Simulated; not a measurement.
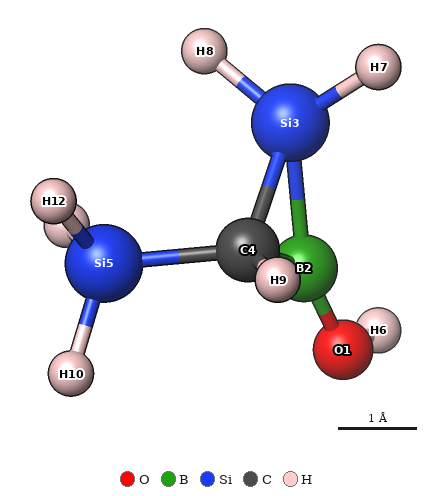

*The input geometry (ball-and-stick view, seen at a tilt; atoms are numbered from 1 in the order of the input).*

Bond lengths as drawn: B–C 1.53 Å, B–O 1.34 Å, B–Si 1.95 Å, C–H 1.09 Å, C–Si 1.86 to 1.92 Å, H–O 0.96 Å and H–Si 1.48 to 1.49 Å.

# Molecular dynamics, with input and output: CH7BOSi2 (part 1 of 2)

The run: molecular dynamics of CH7BOSi2, SMILES OB1[SiH2]C1[SiH3]. Method and program: RKS PBE-d4/def2-SVP.

The geometry comes from this level: PBE0-D4/def2-TZVP. Figures and captions count atoms from 1; the log counts them from 0 in places.

### What the program printed
```
Functional definition: PBE
  name "PBE"
  cite "Perdew, Burke & Ernzerhof, Phys. Rev. Lett. 77, 3865 (1996) doi:10.1103/PhysRevLett.77.3865"
  parent pbe
  parameter kappa = 0.804
  parameter beta = 0.06672455060314922
  exchange = pbe_x(kappa = kappa, mu = beta*pi^2/3)
  correlation = pbe_c(beta = beta)
1253 factors; their error is unknown
mean field evaluation 1: about -19596.7078 eV, gradient 7.1e1 eV
mean field evaluation 2: about -19557.2749 eV, gradient 1.4e2 eV
mean field evaluation 4: about -19608.0981 eV, gradient 1.5e1 eV
mean field evaluation 8: about -19608.6039 eV, gradient 2.7e-1 eV
mean field evaluation 16: about -19608.5229 eV, gradient 7.4e-4 eV
mean field -19608.52294618 eV, -720.5999271377 hartree, gradient 1.9e-5 eV, S^2 0.000000; 0 other end points of the search recorded, 0 dependent functions left out
the calculation of the forces begins
reference -19608.52298562 eV, -720.5999285873 hartree; 27, 27 occupied and 86, 86 virtual orbitals, 1253 factors
md step     0: t =     0.00 fs  T =  1375.0 K  F+E_penalty+E_count = -19608.81219941 eV  E_kin = 2.132790 eV  (29 SCF iters)
these checks for a lower state are left out or cut short: starts, cluster_reference, orbital_swaps, neighbouring_geometries, increment
1253 factors; their error is unknown
mean field -19608.48680171 eV, -720.5985988530 hartree, gradient 2.4e-5 eV, S^2 0.000000; 0 other end points of the search recorded, 0 dependent functions left out
the calculation of the forces begins
reference -19608.48684115 eV, -720.5986003024 hartree; 27, 27 occupied and 86, 86 virtual orbitals, 1253 factors
md step     1: t =     0.50 fs  T =  1329.2 K  F+E_penalty+E_count = -19608.77612941 eV  E_kin = 2.061814 eV  (30 SCF iters, 3 dispersion substeps)
[... from here on the SCF iterations and repeated set-up lines of each step are left out, up to the last step ...]
md step     2: t =     1.00 fs  T =  1288.5 K  F+E_penalty+E_count = -19608.68008458 eV  E_kin = 1.998646 eV  (30 SCF iters, 3 dispersion substeps)
md step     3: t =     1.50 fs  T =  1188.8 K  F+E_penalty+E_count = -19608.53803001 eV  E_kin = 1.843914 eV  (30 SCF iters, 3 dispersion substeps)
md step     4: t =     2.00 fs  T =  1170.4 K  F+E_penalty+E_count = -19608.36109490 eV  E_kin = 1.815495 eV  (30 SCF iters, 3 dispersion substeps)
md step     5: t =     2.50 fs  T =  1004.9 K  F+E_penalty+E_count = -19608.17054875 eV  E_kin = 1.558785 eV  (30 SCF iters, 3 dispersion substeps)
md step     6: t =     3.00 fs  T =   964.3 K  F+E_penalty+E_count = -19607.98826080 eV  E_kin = 1.495674 eV  (30 SCF iters, 3 dispersion substeps)
md step     7: t =     3.50 fs  T =   917.1 K  F+E_penalty+E_count = -19607.80683114 eV  E_kin = 1.422473 eV  (31 SCF iters, 3 dispersion substeps)
md step     8: t =     4.00 fs  T =   793.7 K  F+E_penalty+E_count = -19607.63885088 eV  E_kin = 1.231179 eV  (31 SCF iters, 3 dispersion substeps)
md step     9: t =     4.50 fs  T =   755.3 K  F+E_penalty+E_count = -19607.49411614 eV  E_kin = 1.171552 eV  (31 SCF iters, 3 dispersion substeps)
md step    10: t =     5.00 fs  T =   714.7 K  F+E_penalty+E_count = -19607.37684922 eV  E_kin = 1.108581 eV  (31 SCF iters, 3 dispersion substeps)
md step    11: t =     5.50 fs  T =   690.6 K  F+E_penalty+E_count = -19607.29428753 eV  E_kin = 1.071166 eV  (31 SCF iters, 3 dispersion substeps)
md step    12: t =     6.00 fs  T =   705.4 K  F+E_penalty+E_count = -19607.24929558 eV  E_kin = 1.094202 eV  (31 SCF iters, 3 dispersion substeps)
md step    13: t =     6.50 fs  T =   702.6 K  F+E_penalty+E_count = -19607.25551761 eV  E_kin = 1.089767 eV  (31 SCF iters, 3 dispersion substeps)
md step    14: t =     7.00 fs  T =   795.2 K  F+E_penalty+E_count = -19607.31389765 eV  E_kin = 1.233508 eV  (31 SCF iters, 3 dispersion substeps)
md step    15: t =     7.50 fs  T =   826.8 K  F+E_penalty+E_count = -19607.40427285 eV  E_kin = 1.282512 eV  (31 SCF iters, 3 dispersion substeps)
md step    16: t =     8.00 fs  T =   931.3 K  F+E_penalty+E_count = -19607.49761930 eV  E_kin = 1.444561 eV  (31 SCF iters, 3 dispersion substeps)
md step    17: t =     8.50 fs  T =   952.7 K  F+E_penalty+E_count = -19607.58001844 eV  E_kin = 1.477777 eV  (31 SCF iters, 3 dispersion substeps)
md step    18: t =     9.00 fs  T =   957.7 K  F+E_penalty+E_count = -19607.65516406 eV  E_kin = 1.485498 eV  (31 SCF iters, 3 dispersion substeps)
md step    19: t =     9.50 fs  T =  1001.0 K  F+E_penalty+E_count = -19607.71537066 eV  E_kin = 1.552658 eV  (31 SCF iters, 3 dispersion substeps)
md step    20: t =    10.00 fs  T =  1025.1 K  F+E_penalty+E_count = -19607.74308577 eV  E_kin = 1.590123 eV  (31 SCF iters, 3 dispersion substeps)
md step    21: t =    10.50 fs  T =   976.6 K  F+E_penalty+E_count = -19607.72988131 eV  E_kin = 1.514829 eV  (31 SCF iters, 3 dispersion substeps)
md step    22: t =    11.00 fs  T =   905.7 K  F+E_penalty+E_count = -19607.67621441 eV  E_kin = 1.404778 eV  (31 SCF iters, 3 dispersion substeps)
md step    23: t =    11.50 fs  T =   876.1 K  F+E_penalty+E_count = -19607.59179284 eV  E_kin = 1.358957 eV  (31 SCF iters, 3 dispersion substeps)
md step    24: t =    12.00 fs  T =   814.0 K  F+E_penalty+E_count = -19607.48685366 eV  E_kin = 1.262683 eV  (31 SCF iters, 3 dispersion substeps)
md step    25: t =    12.50 fs  T =   747.4 K  F+E_penalty+E_count = -19607.37996486 eV  E_kin = 1.159281 eV  (31 SCF iters, 3 dispersion substeps)
md step    26: t =    13.00 fs  T =   651.3 K  F+E_penalty+E_count = -19607.29617976 eV  E_kin = 1.010255 eV  (31 SCF iters, 3 dispersion substeps)
md step    27: t =    13.50 fs  T =   615.4 K  F+E_penalty+E_count = -19607.24792058 eV  E_kin = 0.954506 eV  (31 SCF iters, 3 dispersion substeps)
md step    28: t =    14.00 fs  T =   559.1 K  F+E_penalty+E_count = -19607.23190865 eV  E_kin = 0.867203 eV  (31 SCF iters, 3 dispersion substeps)
md step    29: t =    14.50 fs  T =   585.0 K  F+E_penalty+E_count = -19607.23973449 eV  E_kin = 0.907389 eV  (31 SCF iters, 3 dispersion substeps)
these checks for a lower state are left out or cut short: starts, cluster_reference, orbital_swaps, neighbouring_geometries, increment
1253 factors; their error is unknown
mean field -19606.96795527 eV, -720.5427822758 hartree, gradient 1.1e-5 eV, S^2 0.000000; 0 other end points of the search recorded, 0 dependent functions left out
the calculation of the forces begins
reference -19606.96799529 eV, -720.5427837466 hartree; 27, 27 occupied and 86, 86 virtual orbitals, 1253 factors
1253 factors; their error is unknown
mean field evaluation 256: about -19606.1242 eV, gradient 1.6e1 eV
mean field -19606.96795527 eV, -720.5427822758 hartree, gradient 1.1e-5 eV, S^2 0.000000; 1 other end points of the search recorded, 0 dependent functions left out
the calculation of the forces begins
reference -19606.96799529 eV, -720.5427837466 hartree; 27, 27 occupied and 86, 86 virtual orbitals, 1253 factors
md step    30: t =    15.00 fs  T =   633.9 K  F+E_penalty+E_count = -19607.25617975 eV  E_kin = 0.983296 eV  (30 SCF iters, 3 dispersion substeps)
```

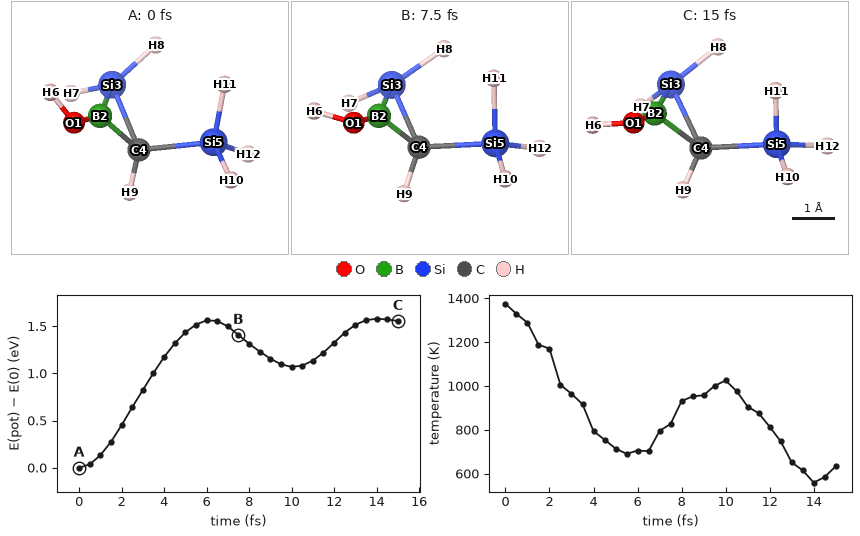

*Frames of the molecular dynamics (ball-and-stick, seen at an oblique angle) above the curves, on which the letters mark them.*

The trajectory kept here has 31 frames over 15 fs. The temperature starts at 1375 K, ranges from 559 to 1375 K and averages 816 K over the second half. The potential energy ends 1.556 eV above its first value. After an unweighted best fit of the last frame on the first, the root-mean-square displacement is 0.29 Å, and H6 has moved furthest (0.58 Å).

```
Total energy: -19607.25621978 eV, -720.5533758012 hartree
Atom 0 at    -1.825302     1.596231     0.688980 Å, force    -2.626894     3.588074     2.340902 eV/Å
Atom 1 at    -1.200480     0.501594     0.568330 Å, force     4.815781    -4.502222    -1.545118 eV/Å
Atom 2 at    -0.710923    -1.413683     0.485955 Å, force     0.077859     0.430200     0.188471 eV/Å
Atom 3 at     0.442636     0.095464     0.532671 Å, force    -1.094078     1.153383    -0.625018 eV/Å
Atom 4 at     1.452873     0.383330    -1.027149 Å, force     0.790517     0.900447     1.032057 eV/Å
Atom 5 at    -2.394839     1.518174     1.510043 Å, force    -0.194286     0.385955    -1.221216 eV/Å
Atom 6 at    -0.425143    -2.096987     1.727279 Å, force    -0.203777    -1.115488     0.851729 eV/Å
Atom 7 at    -0.408753    -2.181438    -0.766716 Å, force    -0.264325    -0.099132    -0.007499 eV/Å
Atom 8 at     0.813083     0.599675     1.439440 Å, force     0.247753    -0.249818     0.422716 eV/Å
Atom 9 at     1.655361     1.866397    -1.198387 Å, force     0.457405     0.035424     0.077354 eV/Å
Atom 10 at     0.414544     0.146032    -1.911157 Å, force    -1.797236    -0.638075    -2.242895 eV/Å
Atom 11 at     2.644533    -0.404249    -1.601360 Å, force    -0.208719     0.111251     0.728515 eV/Å
Dipole moment:    -0.386438     0.101762     0.465488 e Å
```

### Trajectory as extended XYZ (Å, eV, eV/Å), 17 of the 31 frames kept, from step=0 to step=30
```
12
Properties=species:S:1:pos:R:3:forces:R:3 step=0 time_fs=0.0 energy=-19608.81220 temperature=1375.0
O    -1.7574    1.6313    0.7630    0.4630   0.5102   0.1256
B    -1.0423    0.5176    0.5537   -0.0237  -0.0634  -0.0857
Si   -0.7286   -1.4018    0.4393   -0.2846  -0.2114  -0.0080
C     0.4366    0.1150    0.5979   -0.0798   0.0536  -0.0830
Si    1.3651    0.3810   -0.9925    0.0433   0.0329  -0.0411
H    -2.7056    1.4898    0.6985   -0.7021  -0.1275  -0.0478
H    -0.8682   -2.2588    1.6435   -0.0185  -0.1910   0.2690
H    -0.5345   -2.2085   -0.7904    0.0554  -0.1822  -0.2695
H     1.0707    0.3297    1.4596    0.3502   0.1149   0.4615
H     1.8617    1.7788   -1.1108    0.1152   0.3176  -0.0340
H     0.4545    0.1156   -2.1407   -0.1864  -0.0491  -0.2524
H     2.5249   -0.5450   -1.0872    0.2680  -0.2047  -0.0346
12
Properties=species:S:1:pos:R:3:forces:R:3 step=2 time_fs=1.0 energy=-19608.68008 temperature=1288.5
O    -1.7675    1.6379    0.7568    1.0116  -0.5159   0.0481
B    -1.0285    0.4954    0.5589   -1.6440   1.5854  -0.0729
Si   -0.7272   -1.3994    0.4413   -0.2051  -1.2159  -0.1564
C     0.4281    0.1137    0.5951   -0.0974  -0.2556  -1.2225
Si    1.3725    0.3796   -0.9933   -1.2239   0.2170  -0.6451
H    -2.7261    1.5134    0.7824   -0.3137  -0.2501  -0.1103
H    -0.8556   -2.2460    1.6851    0.0337  -0.0209  -0.1468
H    -0.4853   -2.2082   -0.8268   -0.0921   0.1258   0.3394
H     1.0168    0.3522    1.4361    1.2121   0.4186   1.6225
H     1.8364    1.7869   -1.1008    0.1495   0.3351  -0.0572
H     0.3814    0.1112   -2.1592    0.5077   0.1202   0.4549
H     2.5133   -0.5204   -1.1207    0.6615  -0.5436  -0.0537
12
Properties=species:S:1:pos:R:3:forces:R:3 step=4 time_fs=2.0 energy=-19608.36110 temperature=1170.4
O    -1.7774    1.6433    0.7518    0.4711  -1.3799   0.1475
B    -1.0171    0.4725    0.5647   -3.1131   3.0145  -0.0845
Si   -0.7264   -1.3962    0.4440   -0.1003  -2.1998  -0.3113
C     0.4184    0.1124    0.5915    0.4648  -0.4547  -1.7245
Si    1.3799    0.3781   -0.9933   -2.1899   0.4979  -1.0370
H    -2.7575    1.5270    0.8639    0.9281  -0.2368  -0.2984
H    -0.8416   -2.2334    1.7239    0.0685   0.1011  -0.4954
H    -0.4421   -2.2088   -0.8651   -0.2446   0.3870   0.8826
H     0.9794    0.3783    1.4261    1.5636   0.6000   2.1310
H     1.8075    1.8035   -1.0898    0.1556   0.2129  -0.0691
H     0.3140    0.1061   -2.1779    1.0505   0.2319   0.9338
H     2.5088   -0.5017   -1.1534    0.9456  -0.7742  -0.0747
12
Properties=species:S:1:pos:R:3:forces:R:3 step=6 time_fs=3.0 energy=-19607.98826 temperature=964.3
O    -1.7860    1.6484    0.7479    0.0068  -1.9760   0.4061
B    -1.0084    0.4514    0.5704   -4.3797   4.1812  -0.0881
Si   -0.7259   -1.3937    0.4472   -0.0301  -3.0246  -0.3568
C     0.4073    0.1092    0.5865    1.7394  -0.3241  -1.2676
Si    1.3878    0.3772   -0.9931   -2.8649   0.6905  -1.2129
H    -2.7790    1.5391    0.9463    1.8695  -0.2316  -0.6100
H    -0.8234   -2.2225    1.7572    0.0806   0.1741  -0.7595
H    -0.4088   -2.2028   -0.8944   -0.3601   0.5195   1.2241
H     0.9565    0.4086    1.4347    1.2380   0.4758   1.6533
H     1.7767    1.8197   -1.0784    0.1759   0.0993  -0.0832
H     0.2544    0.0983   -2.1862    1.4242   0.3028   1.1816
H     2.5101   -0.4889   -1.1862    1.1003  -0.8870  -0.0868
12
Properties=species:S:1:pos:R:3:forces:R:3 step=8 time_fs=4.0 energy=-19607.63885 temperature=793.7
O    -1.7933    1.6523    0.7432   -0.2820  -2.3834   0.7522
B    -1.0039    0.4319    0.5772   -5.3346   5.1102  -0.0888
Si   -0.7256   -1.3920    0.4504    0.0140  -3.7084  -0.2905
C     0.3970    0.1060    0.5798    3.2531   0.0646  -0.2254
Si    1.3951    0.3764   -0.9923   -3.1584   0.6999  -1.2994
H    -2.7853    1.5455    1.0303    2.4298  -0.2143  -0.9713
H    -0.8066   -2.2120    1.7887    0.0856   0.2245  -0.9895
H    -0.3842   -2.1900   -0.9149   -0.4435   0.5596   1.4215
H     0.9430    0.4418    1.4595    0.5455   0.1000   0.5796
H     1.7515    1.8304   -1.0712    0.2046   0.0333  -0.0935
H     0.2095    0.0877   -2.1815    1.6360   0.3520   1.2588
H     2.5169   -0.4839   -1.2288    1.0498  -0.8381  -0.0536
```

Timing: the run behind this (12 atoms in its input) took 40 s on 4 threads of Arm Neoverse V1. The command was `dft run in.yaml --threads 4 --pin off --events-out ev --progress --plain --max-ram 10444MiB`. The host was shared, and the program was a development build.
